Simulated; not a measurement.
# The gap of TiO₂ as spectra show it

TiO₂, trigonal, space group R3̄m (No. 166); a = 2.995 Å and c = 20.945 Å. Calculated with the LDA functional (a plane-wave cutoff of 420 eV and 10 × 10 × 10 k-points); the density of states was taken on 16 × 16 × 16 k-points. Each shell's density of states is weighted with its atomic cross section and its angular factor (linearly polarised light, analyser at 10°) and broadened (Gaussian of 0.1 eV, Lorentzian of 0.2 eV growing by 0.05 eV per eV of depth). The inverse spectrum is the broadened density of empty states without matrix elements.

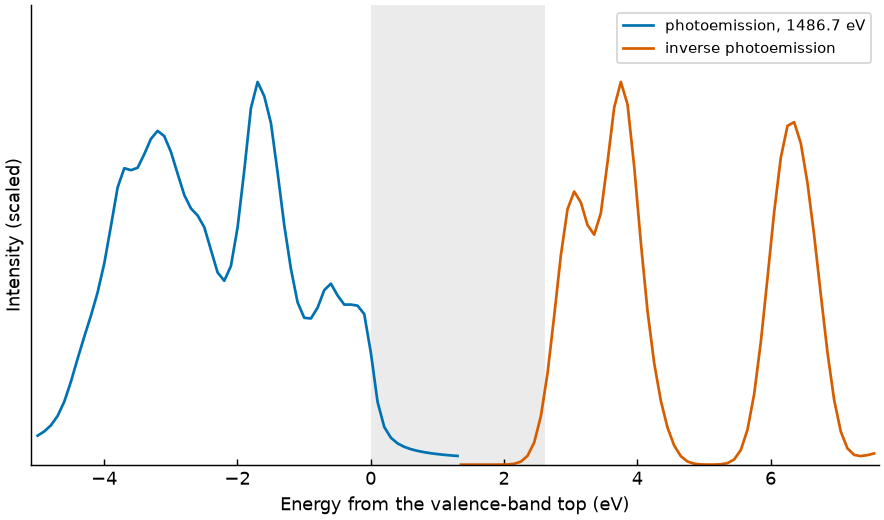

The levels leave a gap of 2.6 eV (shaded). Read at a tenth of each curve's maximum in the plot, the two spectra stand 2.3 eV apart: broadening carries the photoemission edge 0.2 eV into the gap and broadening carries the inverse edge 0.1 eV into the gap. By the density of states the highest filled states are almost purely O 2p (95 %); the lowest empty ones are mostly Ti 3d (83 %) with O 2p (15 %).

LDA as a rule gives too small a gap. TiO₂ normally takes another structure (P4₂/mnm).

Run time: 6.8 s on 4 threads of Intel Xeon Platinum 8488C (Sapphire Rapids), shared host (SCF, fields at the nuclei and DOS, LDA, TiO2, 3 atoms, k-mesh 10×10×10, cutoff 420 eV, dense mesh 16×16×16).
